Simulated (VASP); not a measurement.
# How the atoms sit in GaAs

GaAs in the cubic space group F4̄3m, a = 5.664 Å. The picture shows the structure after relaxing cell and atoms with r²SCAN in VASP.

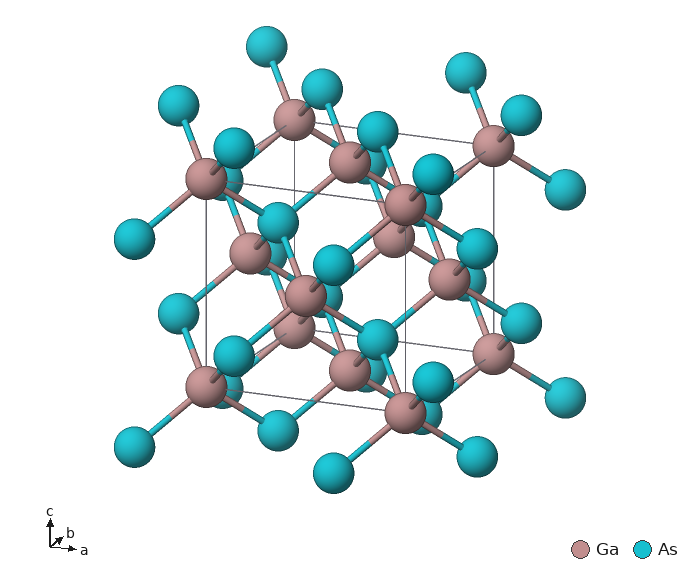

The frame is the conventional cell. Atoms beyond the cell are drawn where they complete the neighbours of those inside.

Each Ga has four As neighbours, 2.45 Å away, at the corners of a regular tetrahedron. The GaAs₄ tetrahedra share corners with one another. Each As is bound to four Ga. Taken together, the bonds run through the whole crystal in three dimensions.

The conventional cell holds 4 formula units in 181.7 Å³, which makes a density of 5.29 g/cm³. The relaxed cell's volume is 0.5 % larger than the measured one.

The run (VASP, relaxation (driven by ASE), r2SCAN, GaAs, 2 atoms, k-mesh 7×7×7, cutoff 400 eV) took 88 s on 2 MPI ranks of Intel Xeon Platinum 8488C (Sapphire Rapids), shared host.
